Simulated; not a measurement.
**Charge state −2 of Mn_B in BP (F-43m)**

One charge state (−2) of a substitutional impurity in BP (F-43m), run in a cell of 54 host atoms with 1 B taken out and 1 Mn put in.

Program: an electronic-structure code. Level of theory: plane-wave PAW DFT, r2SCAN; relaxation and single points of a defect supercell at fixed charge in a uniform background. Results are calculated unless marked as measured.

**1. Starting point**

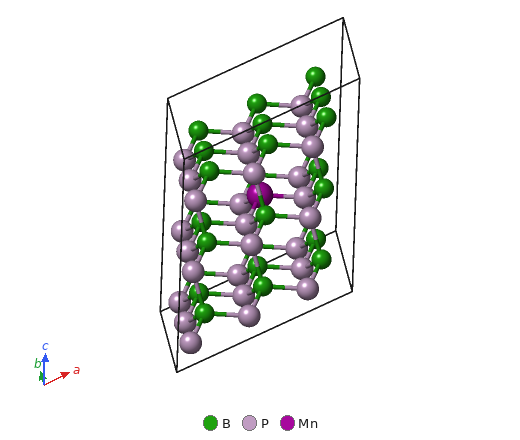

Start, viewed slightly off an axis; boron green, phosphorus pink, manganese purple.

The cell holds 54 atoms: 26 B, 27 P and 1 Mn. Cell: a = 9.623 Å, b = 9.623 Å, c = 9.623 Å, α = 60.0°, β = 60.0°, γ = 60.0°. It derives from BP (space group F-43m). Nearest the centre at fractional (0.667, 0.333, 0.667): Mn47 at 0.00 Å, P22 at 1.96 Å, P40 at 1.96 Å, P24 at 1.96 Å, P28 at 1.96 Å, B41 at 3.21 Å, B35 at 3.21 Å, B29 at 3.21 Å. The cell carries charge −2.

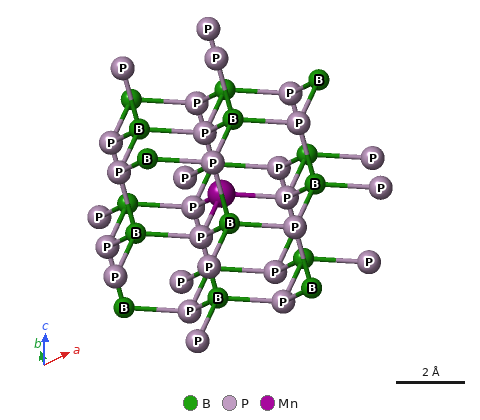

The atoms within 5 Å of the centre.

Known beforehand: the electronic dielectric constant, 9.31, and the static one, 9.42, computed on the host (DFPT, PBEsol, on the r2SCAN cell), and a cell off the functional's own equilibrium shifts the ionic part.

The cell's shortest repeat is 9.6 Å.

Spin is on, and the cell's moment is fixed at 2 μB.

**2. Relaxing the atoms, r2SCAN**

Each atom starts 0.05 Å or so off its site in a random direction: a symmetric start keeps its symmetry, and would miss off-centre moves and Jahn–Teller distortions. Forces are taken on a 2×2×2 shifted mesh. The cell holds 2 electrons more than the neutral one, with a uniform background that keeps it neutral on the whole. The moment is locked at 2 μB to get this spin state; other moments, where tried, are runs of their own.

qm2_M2.relax/input.yaml reads:

```yaml
crystal:
  lattice:
    - [0.0, 6.80455623, 6.80455623]
    - [6.80455623, 0.0, 6.80455623]
    - [6.80455623, 6.80455623, 0.0]
  atoms:
    - { symbol: B, position: [0.0, 0.0, 0.0] }
    - { symbol: P, position: [0.25, 0.25, 0.25] }
    - { symbol: B, position: [0.0, 0.0, 0.33333333] }
    - { symbol: P, position: [0.25, 0.25, 0.58333333] }
    - { symbol: B, position: [0.0, 0.0, 0.66666667] }
    - { symbol: P, position: [0.25, 0.25, 0.91666667] }
    - { symbol: B, position: [0.0, 0.33333333, 0.0] }
    - { symbol: P, position: [0.25, 0.58333333, 0.25] }
    - { symbol: B, position: [0.0, 0.33333333, 0.33333333] }
    - { symbol: P, position: [0.25, 0.58333333, 0.58333333] }
    - { symbol: B, position: [0.0, 0.33333333, 0.66666667] }
    - { symbol: P, position: [0.25, 0.58333333, 0.91666667] }
    - { symbol: B, position: [0.0, 0.66666667, 0.0] }
    - { symbol: P, position: [0.25, 0.91666667, 0.25] }
    - { symbol: B, position: [0.0, 0.66666667, 0.33333333] }
    - { symbol: P, position: [0.25, 0.91666667, 0.58333333] }
    - { symbol: B, position: [0.0, 0.66666667, 0.66666667] }
    - { symbol: P, position: [0.25, 0.91666667, 0.91666667] }
    - { symbol: B, position: [0.33333333, 0.0, 0.0] }
    - { symbol: P, position: [0.58333333, 0.25, 0.25] }
    - { symbol: B, position: [0.33333333, 0.0, 0.33333333] }
    - { symbol: P, position: [0.58333333, 0.25, 0.58333333] }
    - { symbol: B, position: [0.33333333, 0.0, 0.66666667] }
    - { symbol: P, position: [0.58333333, 0.25, 0.91666667] }
    - { symbol: B, position: [0.33333333, 0.33333333, 0.0] }
    - { symbol: P, position: [0.58333333, 0.58333333, 0.25] }
    - { symbol: B, position: [0.33333333, 0.33333333, 0.33333333] }
    - { symbol: P, position: [0.58333333, 0.58333333, 0.58333333] }
    - { symbol: B, position: [0.33333333, 0.33333333, 0.66666667] }
    - { symbol: P, position: [0.58333333, 0.58333333, 0.91666667] }
    - { symbol: B, position: [0.33333333, 0.66666667, 0.0] }
    - { symbol: P, position: [0.58333333, 0.91666667, 0.25] }
    - { symbol: B, position: [0.33333333, 0.66666667, 0.33333333] }
    - { symbol: P, position: [0.58333333, 0.91666667, 0.58333333] }
    - { symbol: B, position: [0.33333333, 0.66666667, 0.66666667] }
    - { symbol: P, position: [0.58333333, 0.91666667, 0.91666667] }
    - { symbol: B, position: [0.66666667, 0.0, 0.0] }
    - { symbol: P, position: [0.91666667, 0.25, 0.25] }
    - { symbol: B, position: [0.66666667, 0.0, 0.33333333] }
    - { symbol: P, position: [0.91666667, 0.25, 0.58333333] }
    - { symbol: B, position: [0.66666667, 0.0, 0.66666667] }
    - { symbol: P, position: [0.91666667, 0.25, 0.91666667] }
    - { symbol: B, position: [0.66666667, 0.33333333, 0.0] }
    - { symbol: P, position: [0.91666667, 0.58333333, 0.25] }
    - { symbol: B, position: [0.66666667, 0.33333333, 0.33333333] }
    - { symbol: P, position: [0.91666667, 0.58333333, 0.58333333] }
    - { symbol: Mn, position: [0.66666667, 0.33333333, 0.66666667], spin: 2.0 }
    - { symbol: P, position: [0.91666667, 0.58333333, 0.91666667] }
    - { symbol: B, position: [0.66666667, 0.66666667, 0.0] }
    - { symbol: P, position: [0.91666667, 0.91666667, 0.25] }
    - { symbol: B, position: [0.66666667, 0.66666667, 0.33333333] }
    - { symbol: P, position: [0.91666667, 0.91666667, 0.58333333] }
    - { symbol: B, position: [0.66666667, 0.66666667, 0.66666667] }
    - { symbol: P, position: [0.91666667, 0.91666667, 0.91666667] }
  host:
    repeats: [3, 3, 3]
    atoms:
      - { symbol: B, position: [0.0, 0.0, 0.0] }
      - { symbol: P, position: [0.75, 0.75, 0.75] }
total_charge: -2
basis:
  ecutwfc: 500
  xc_grid: 2
hamiltonian:
  xc: r2scan
  pseudopotentials: { kind: paw, paw: { folder: soft_1 } }
kpoints:
  mp_grid: { grid: [2, 2, 2], shift: [0.5, 0.5, 0.5] }
magnetization:
  spin_polarized: true
  initial_magnetization: 2
  spin_locking: { lock_magnetization: hard }
scf:
  occupations: { method: fixed }
  max_iter: 80
output:
  forces: true
  charged_corrections:
    epsilon: 9.31
    static_epsilon: 9.42
    defect_position: [0.666667, 0.333333, 0.666667]
relax:
  f_tol: 0.02
  max_steps: 80
  random_displacement: { amplitude: 0.05, seed: 1777 }
checkpoint:
  write: "../qm2_M2.relax.run"
  compress: false
  write_wavefunctions: true
  write_every: 100000
```

Command:

```
> dft run input.yaml --threads 4 --pin off --max-ram 7536MiB --backend cpu --events-out ev --progress --plain --runs-dir out
```

Numbers of over 12 decimals in the logs are rounded to 6 here.

The program printed:

```text
[... repeated set-up lines and file paths are left out, and long positions are rounded to six places ...]
Warning: This run holds its total moment fixed (magnetization.spin_locking.lock_magnetization: hard) and mixes its density by anderson or broyden (scf.mixing.algorithm, typed or taken by auto). [...]
Engine: dft, aarch64-unknown-linux-gnu
Pseudopotentials: kind: paw
Pseudopotential: B, paw, valence charge 3, recommended cutoff 500 eV (meta_gga), soft_1/B.paw
Pseudopotential: P, paw, valence charge 5, recommended cutoff 500 eV (meta_gga), soft_1/P.paw
Pseudopotential: Mn, paw, valence charge 15, recommended cutoff 500 eV (meta_gga), soft_1/Mn.paw
Functional definition: r2SCAN
  parameter k0 = 0.174
  parameter k1 = 0.065
  parameter a1 = 4.9479
  exchange = r2scan_x(k0 = k0, k1 = k1, a1 = a1)
  correlation = r2scan_c
Crystal: 54 atoms, lattice volume = 630.129 Å³
Basis set: ecut = 500 eV, 16049 PW (Γ), exchange–correlation on 144×144×144 points (8 copies of the dense FFT grid, shifted against one another)
Bands: 170, of which v1, the nominal top of the filled ones, is band 115 counted from 1 (114 counted from 0)
Symmetry: 1 space group operations
k-points: 4 of 8 (time reversal used)
Non-local potential: B, projectors of the file, l = 0: 2, l = 1: 2, l = 2: 1
Non-local potential: P, projectors of the file, l = 0: 2, l = 1: 2, l = 2: 1
Non-local potential: Mn, projectors of the file, l = 0: 3, l = 1: 2, l = 2: 3, l = 3: 1
PAW form: soft (Blöchl's): semilocal exchange-correlation on the pseudo side does not see the compensation charge
PAW frozen core: B, regenerated for the run's functional (the file was generated under x = pbe(κ = 0.804, μ = 0.219515), c = pbe(β = 0.066725))
PAW frozen core: P, regenerated for the run's functional (the file was generated under x = pbe(κ = 0.804, μ = 0.219515), c = pbe(β = 0.066725))
PAW frozen core: Mn, regenerated for the run's functional (the file was generated under x = pbe(κ = 0.804, μ = 0.219515), c = pbe(β = 0.066725))
PAW one-centre angular grid: B, 302 points (default); XC on 223 of its mesh's 2233 points in the sphere
PAW one-centre angular grid: P, 302 points (default); XC on 160 Gauss nodes
PAW one-centre angular grid: Mn, 590 points (default); XC on 160 Gauss nodes
Initial density: superposition of atomic densities (chi_scale 0.1, normalization cell, long waves kept (reshape's long-wave potential 0.16 eV rms))
Starting moments: Σ|m| = 2 μB on 1 of 54 sites
Initial wavefunctions: pseudopotential atomic-orbital guess
Functional: x = r2scan, c = r2scan; τ floored in thin density (d = 2e-4 eV/Å³)
SCF iter   1: F=—  HF=-28489.312013 eV  |F-HF|=—  |Δ(HF+E_count)|=         —  Δρ=7.37e-2 (↑5.10e-2 ↓7.37e-2)  dr2=1.43e2  dr2_τ=1.66e0  dr2_m=1.48e0  M=2.000 μB ∫|m|=2.015 μB  β_m=1.20  ethr=3.10e-3  ⟨swp⟩=5.8  Hψ=5044  notcnv=0  defer=411
preconditioner: auto → Resta (q_TF=auto, 2.306 Å⁻¹)  ε∞=4.6  [insulator: Δε(μ)=0.061 eV  Ē_g=11.641 eV  n_scr=136 (ndim 8)  ℏωp=22.0 eV  f_vac=0.000  ε∞_Penn≈4.6]
spin=Collinear: Resta preconditioning applied to the charge; magnetization (m = ρ↑ − ρ↓) channel mixes plain (no charge-response kernel on spin).
SCF iter   2: F=—  HF=-28478.170691 eV  |F-HF|=—  |Δ(HF+E_count)|=    1.11e1  Δρ=5.39e-2 (↑5.38e-2 ↓5.39e-2)  dr2=7.07e1  dr2_τ=4.60e-1  dr2_m=4.41e-2  M=2.000 μB ∫|m|=2.074 μB  β_m=1.20  ethr=3.10e-3  ⟨swp⟩=5.5  Hψ=2666  notcnv=0  defer=407  κ⁻¹=1.0e0(r=1)
SCF iter   3: F=—  HF=-28473.893573 eV  |F-HF|=—  |Δ(HF+E_count)|=    4.28e0  Δρ=2.97e-2 (↑2.97e-2 ↓2.53e-2)  dr2=2.61e1  dr2_τ=4.04e-2  dr2_m=2.08e-1  M=2.000 μB ∫|m|=2.120 μB  β_m=1.20  ethr=3.10e-3  ⟨swp⟩=3.9  Hψ=2458  notcnv=0  defer=406  κ⁻¹=1.4e-2(r=2)
SCF iter   4: F=—  HF=-28470.569276 eV  |F-HF|=—  |Δ(HF+E_count)|=    3.32e0  Δρ=1.51e-2 (↑1.51e-2 ↓1.01e-2)  dr2=2.41e0  dr2_τ=1.81e-2  dr2_m=3.19e-1  M=2.000 μB ∫|m|=2.241 μB  β_m=1.20  ethr=3.10e-3  ⟨swp⟩=3.0  Hψ=2439  notcnv=0  defer=411  κ⁻¹=7.1e-3(r=3)
SCF iter   5: F=—  HF=-28470.832074 eV  |F-HF|=—  |Δ(HF+E_count)|=   2.63e-1  Δρ=6.96e-3 (↑6.96e-3 ↓5.18e-3)  dr2=1.00e0  dr2_τ=4.74e-3  dr2_m=2.87e-2  M=2.000 μB ∫|m|=2.211 μB  β_m=1.20  ethr=1.05e-3  ⟨swp⟩=2.5  Hψ=2374  notcnv=0  defer=414  κ⁻¹=6.6e-4(r=4)
SCF iter   6: F=—  HF=-28470.780564 eV  |F-HF|=—  |Δ(HF+E_count)|=   5.15e-2  Δρ=3.02e-3 (↑3.02e-3 ↓2.64e-3)  dr2=1.63e-1  dr2_τ=9.63e-4  dr2_m=1.16e-2  M=2.000 μB ∫|m|=2.144 μB  β_m=1.20  ethr=4.35e-4  ⟨swp⟩=2.6  Hψ=1925  notcnv=0  defer=424  κ⁻¹=2.3e-4(r=5)
SCF iter   7: F=—  HF=-28470.819086 eV  |F-HF|=—  |Δ(HF+E_count)|=   3.85e-2  Δρ=8.92e-4 (↑8.40e-4 ↓8.92e-4)  dr2=1.31e-2  dr2_τ=2.63e-4  dr2_m=1.09e-3  M=2.000 μB ∫|m|=2.146 μB  β_m=1.20  ethr=7.10e-5  ⟨swp⟩=2.5  Hψ=2367  notcnv=0  defer=424  κ⁻¹=2.4e-5(r=6)
SCF iter   8: F=—  HF=-28470.825775 eV  |F-HF|=—  |Δ(HF+E_count)|=   6.69e-3  Δρ=6.20e-4 (↑6.20e-4 ↓5.35e-4)  dr2=7.18e-3  dr2_τ=1.01e-4  dr2_m=9.67e-5  M=2.000 μB ∫|m|=2.148 μB  β_m=1.20  ethr=5.69e-6  ⟨swp⟩=2.4  Hψ=1920  notcnv=0  defer=424  κ⁻¹=4.4e-6(r=7)
SCF iter   9: F=—  HF=-28470.828111 eV  |F-HF|=—  |Δ(HF+E_count)|=   2.34e-3  Δρ=3.59e-4 (↑3.59e-4 ↓2.31e-4)  dr2=1.56e-3  dr2_τ=1.99e-5  dr2_m=1.05e-4  M=2.000 μB ∫|m|=2.147 μB  β_m=1.20  ethr=3.12e-6  ⟨swp⟩=2.6  Hψ=2021  notcnv=0  defer=424  κ⁻¹=8.8e-7(r=8)
SCF iter  10: F=—  HF=-28470.828487 eV  |F-HF|=—  |Δ(HF+E_count)|=   3.77e-4  Δρ=1.46e-4 (↑1.26e-4 ↓1.46e-4)  dr2=2.78e-4  dr2_τ=3.95e-6  dr2_m=4.61e-6  M=2.000 μB ∫|m|=2.145 μB  β_m=1.20  ethr=6.79e-7  ⟨swp⟩=2.5  Hψ=1530  notcnv=0  defer=424  κ⁻¹=6.5e-7(r=8)
SCF iter  11: F=—  HF=-28470.828661 eV  |F-HF|=—  |Δ(HF+E_count)|=   1.73e-4  Δρ=5.25e-5 (↑5.25e-5 ↓3.88e-5)  dr2=2.24e-5  dr2_τ=3.20e-7  dr2_m=3.66e-6  M=2.000 μB ∫|m|=2.143 μB  β_m=1.20  ethr=1.21e-7  ⟨swp⟩=2.5  Hψ=1960  notcnv=0  defer=424  κ⁻¹=1.3e-6(r=8)
SCF iter  12: F=—  HF=-28470.828687 eV  |F-HF|=—  |Δ(HF+E_count)|=   2.59e-5  Δρ=2.60e-5 (↑1.71e-5 ↓2.60e-5)  dr2=1.70e-5  dr2_τ=8.77e-8  dr2_m=2.97e-7  M=2.000 μB ∫|m|=2.143 μB  β_m=1.20  ethr=4.35e-9  ⟨swp⟩=5.4  Hψ=3678  notcnv=0  κ⁻¹=2.4e-6(r=8)
SCF iter  13: F=-28470.828696 eV  HF=-28470.828691 eV  |F-HF|=5.45e-6  |Δ(HF+E_count)|=   4.05e-6  Δρ=9.83e-6 (↑5.95e-6 ↓9.83e-6)  dr2=1.26e-6  dr2_τ=2.49e-8  dr2_m=1.09e-7  M=2.000 μB ∫|m|=2.142 μB  ethr=4.35e-9  ⟨swp⟩=3.0  Hψ=3574  notcnv=0
SCF 1 converged in 13 iterations: F = -28470.828696 eV  dr2 = 1.26e-6
  greatest PAW one-centre occupation: 1.001 electrons in one spin orbital (limit 2), on the Mn atom at site 46 (counted from 0), in its partial waves of l = 1
[...]
relax step   7: F+E_penalty+E_count = -28472.99538265 eV  Δ(F+E_penalty+E_count) = -1.661e-4 eV  max|allowed force component| = 6.710e-3 eV/Å  Δτ_max = 0.0026 Å  (7 SCF iters, accepted)
SCF iter   1: F=—  HF=-28472.995386 eV  |F-HF|=—  |Δ(HF+E_count)|=         —  Δρ=3.81e-5 (↑3.44e-5 ↓3.81e-5)  dr2=1.47e-5  dr2_τ=7.60e-6  dr2_m=3.38e-6  M=2.000 μB ∫|m|=2.240 μB  β_m=1.20  ethr=4.17e-8  ⟨swp⟩=5.1  Hψ=2746  notcnv=0  defer=424
SCF iter   2: F=—  HF=-28472.995411 eV  |F-HF|=—  |Δ(HF+E_count)|=   2.43e-5  Δρ=2.50e-5 (↑2.50e-5 ↓2.18e-5)  dr2=1.03e-5  dr2_τ=4.85e-8  dr2_m=1.85e-7  M=2.000 μB ∫|m|=2.240 μB  β_m=1.20  ethr=6.38e-9  ⟨swp⟩=2.2  Hψ=2346  notcnv=0  defer=424  κ⁻¹=1.0e0(r=1)
SCF iter   3: F=—  HF=-28472.995411 eV  |F-HF|=—  |Δ(HF+E_count)|=   4.97e-7  Δρ=1.96e-5 (↑1.96e-5 ↓1.78e-5)  dr2=7.99e-6  dr2_τ=3.24e-8  dr2_m=3.00e-8  M=2.000 μB ∫|m|=2.240 μB  β_m=1.20  ethr=4.46e-9  ⟨swp⟩=2.0  Hψ=1090  notcnv=0  defer=424  κ⁻¹=2.0e-1(r=2)
SCF iter   4: F=—  HF=-28472.995411 eV  |F-HF|=—  |Δ(HF+E_count)|=   5.36e-8  Δρ=1.25e-5 (↑1.25e-5 ↓1.20e-5)  dr2=2.88e-6  dr2_τ=1.67e-8  dr2_m=1.67e-8  M=2.000 μB ∫|m|=2.240 μB  β_m=1.20  ethr=3.47e-9  ⟨swp⟩=2.0  Hψ=1035  notcnv=0  defer=424  κ⁻¹=2.5e-2(r=3)
SCF iter   5: F=—  HF=-28472.995411 eV  |F-HF|=—  |Δ(HF+E_count)|=   3.59e-7  Δρ=4.18e-6 (↑2.84e-6 ↓4.18e-6)  dr2=2.46e-7  dr2_τ=1.83e-9  dr2_m=9.90e-9  M=2.000 μB ∫|m|=2.240 μB  β_m=1.20  ethr=1.25e-9  ⟨swp⟩=2.0  Hψ=1898  notcnv=0  defer=424  κ⁻¹=3.2e-3(r=4)
SCF iter   6: F=-28472.995412 eV  HF=-28472.995412 eV  |F-HF|=3.60e-8  |Δ(HF+E_count)|=   1.25e-7  Δρ=2.03e-6 (↑1.91e-6 ↓2.03e-6)  dr2=7.87e-8  dr2_τ=3.69e-10  dr2_m=1.23e-9  M=2.000 μB ∫|m|=2.240 μB  ethr=4.35e-11  ⟨swp⟩=5.0  Hψ=3907  notcnv=0
SCF 8 converged in 6 iterations: F = -28472.995412 eV  dr2 = 7.87e-8
relax step   8: F+E_penalty+E_count = -28472.99541159 eV  Δ(F+E_penalty+E_count) = -2.895e-5 eV  max|allowed force component| = 2.939e-3 eV/Å  Δτ_max = 0.0009 Å  (6 SCF iters, accepted)
NSCF: frozen V_eff on 4 k-points
the band table was solved once a step of the walk had ended and its energy, with any forces and stress, was formed, with the checks that follow a solve (7892 applications of the Hamiltonian). They found nothing against the state; [...]
iter 1 solved again at ethr=3.42e-11 eV; its pass at ethr=3.10e-3 eV (dr2=7.88e-8 eV) is discarded
SCF iter   1: F=—  HF=-28472.995412 eV  |F-HF|=—  |Δ(HF+E_count)|=         —  Δρ=2.03e-6 (↑1.91e-6 ↓2.03e-6)  dr2=7.87e-8  dr2_τ=3.69e-10  dr2_m=1.24e-9  M=2.000 μB ∫|m|=2.240 μB  β_m=1.20  ethr=3.42e-11  ⟨swp⟩=1.0  Hψ=3792  notcnv=0
SCF iter   2: F=-28472.995412 eV  HF=-28472.995412 eV  |F-HF|=2.51e-8  |Δ(HF+E_count)|=   2.07e-8  Δρ=1.56e-6 (↑1.38e-6 ↓1.56e-6)  dr2=4.52e-8  dr2_τ=2.08e-10  dr2_m=2.96e-10  M=2.000 μB ∫|m|=2.240 μB  ethr=3.42e-11  ⟨swp⟩=3.9  Hψ=2988  notcnv=0
SCF 9 converged in 2 iterations: F = -28472.995412 eV  dr2 = 4.52e-8
NSCF: frozen V_eff on 4 k-points
the band table was solved once a step of the walk had ended and its energy, with any forces and stress, was formed, with the checks that follow a solve (5031 applications of the Hamiltonian). They found nothing against the state; [...]
SCF converged after 2 iterations
Stability not checked: this state was not tested for a lower state beside it, because the mixer in use, unlike msr1, does not test its closes by its own steps (another_mixer; see scf.mixing.algorithm and scf.lower_state_search)
Magnetization: 2.0000 μB (116.0000 up, 114.0000 down)
Absolute magnetization: 2.2450 μB (∫|ρ↑−ρ↓|, with the PAW one-centre terms)
Spin contamination: 0.0745 ħ² per cell (⟨S²⟩ above its minimum at these occupations)
Per-site moments (μB) at R_I (Å): [(0.00163437, 0.809682), (0.00483417, 0.800713), (0.00334778, 0.810305), [... 51 left out ...]
Free energy (F): -28472.995412 eV
Harris-Foulkes:  -28472.995412 eV  (|F-HF|=2.51e-8)
Internal energy: -28472.995412 eV  (E = F + TS)
E sigma→0 (E₀):  -28472.995412 eV
Fermi energy:    11.246745 (↑ 11.274429, ↓ 10.478483) eV
--- Per-component energies (eV) ---
  E_band       = 254.535803
  E_kinetic    = 3587.021056
  E_local      = -5151.913211  (includes V_loc(G=0)·N_el)
  E_nonlocal   = 1515.103622
  E_hartree    = 1952.865196
  E_xc         = -2841.369757
  E_vxc        = -3096.550756  (∫ρ·V_xc dr)
  E_paw        = -18696.785018  (= ΣΔE_a)
  E_vpaw       = -650.014853  (= ΣTr[D̂ρ^β])
  E_aug_tail   = 0.000085  (compensation charges beyond the density's cutoff)
  E_vtau       = 145.163380  (kinetic-family band-sum trace: ∫τ·v_τ [+ j·A + Jᵃ·Aᵃ] dr)
  E_ewald      = -8834.702103
  E_core_change = -3.215281  (= ΣΔE_core)
  E_smearing   = -0.000000  (= −TS)
  E_closure    = 0.000000  (closes the sum)
  E_deformation_potential = -33.132504  (in the stress; not in F)
  Σ components = -28472.995412   (vs F -28472.995412, Δ=0.00e0)
--- Forces (eV/Å), atoms counted from 1 ---
  atom   1  B      0.00169338     0.00011673    -0.00171456
  atom   2  P      0.00003316    -0.00075914     0.00014310
  [... 19 atoms left out ...]
  atom  22  P     -0.00014207     0.00109610     0.00057887
  [... 1 atom left out ...]
  atom  24  P      0.00170700     0.00033881    -0.00059666
  atom  25  B      0.00069055    -0.00001314     0.00057431
  [... 2 atoms left out ...]
  atom  28  P      0.00090004    -0.00044458     0.00128795
  atom  29  B      0.00095295     0.00037677     0.00021290
  [... 5 atoms left out ...]
  atom  35  B     -0.00060641    -0.00123301     0.00039545
  [... 4 atoms left out ...]
  atom  40  P     -0.00137379     0.00234660    -0.00020612
  atom  41  B     -0.00134422    -0.00068573     0.00158731
  [... 3 atoms left out ...]
  atom  45  B      0.00090167    -0.00007952     0.00006128
  [... 1 atom left out ...]
  atom  47  Mn    -0.00087510    -0.00207266    -0.00099204
  [... 7 atoms left out ...]
  max |Σ_I F_I| component: 4.08e-3 eV/Å
--- Charged-cell corrections in eV (Makov–Payne, q = -2.000 e, ε = 9.420) ---
  F (periodic)     = -28472.995412  (uncorrected; the corrections below are reported, never added to it)
  E_corr1          = +1.029977  (monopole, q²α_M/2εL)
  F Makov-Payne    = -28471.965435  (F + E_corr1; no measured alignment; for a localised charge, not one spread in a band: unchecked)
  no potential alignment in this run, which stands beside a crystal: run the host's input off dft write-host-input, and read the two finished runs by dft place-levels (neither reads a slab, a wire or a sheet, whose cell leaves a vacuum)
--- Band table (eV; the first three rows and the last of 8) ---
  k-point 0 ↑: bands = ["-71.2746", "-38.9439", "-38.8359", "-38.8354", [... 162 left out ...] "15.8886", "15.9608", "16.1767", "16.1775"]
  k-point 1 ↑: bands = ["-71.2746", "-38.9439", "-38.8359", "-38.8354", [... 162 left out ...] "15.8470", "15.9080", "16.0058", "16.0253"]
  [... further k-points left out ...]
--- Relaxed structure (8 steps of the walk, 7 accepted, 0 SCFs on fresh bases) ---
  F+E_penalty+E_count = -28472.99541159 eV   max|allowed force component| = 2.939e-3 eV/Å
  atoms:
    - { symbol: B, position: [0.000104, 0.000891, -0.000371] }
    - { symbol: P, position: [0.249801, 0.250249, 0.249486] }
    [... 19 atoms left out ...]
    - { symbol: P, position: [0.574369, 0.240912, 0.573974] }
    [... 1 atom left out ...]
    - { symbol: P, position: [0.580623, 0.247596, 0.928040] }
    - { symbol: B, position: [0.333271, 0.332799, 0.002419] }
    [... 2 atoms left out ...]
    - { symbol: P, position: [0.580795, 0.595081, 0.580543] }
    - { symbol: B, position: [0.329822, 0.332732, 0.665798] }
    [... 5 atoms left out ...]
    - { symbol: B, position: [0.333282, 0.669277, 0.665992] }
    [... 4 atoms left out ...]
    - { symbol: P, position: [0.928394, 0.247569, 0.580242] }
    - { symbol: B, position: [0.666010, -0.003371, 0.665642] }
    [... 3 atoms left out ...]
    - { symbol: B, position: [0.666175, 0.332669, 0.329490] }
    [... 1 atom left out ...]
    - { symbol: Mn, position: [0.663002, 0.329740, 0.662658] }
    [... 7 atoms left out ...]
```

Elapsed: 10 min, on 4 threads of Arm Neoverse V1, shared host; peak memory 3.7 GiB.

(Part 1 of 2 ends here.)

[Logs are printed without paths, hosts, clocks, repeated set-up lines and the standing remarks that a program may print on its own settings, such as how far it seeks lower states.]

[Hosts, paths, dates, database ids (printed as entryN), source tags and the programs' standing remarks are cut or masked in the printed files.]

[A defect's name tells the site on which it was built; relaxed atoms can leave that site.]

[For some hosts the program warned that the k-mesh of the response run may be too coarse for force constants and the static dielectric constant; such warnings are not shown here.]
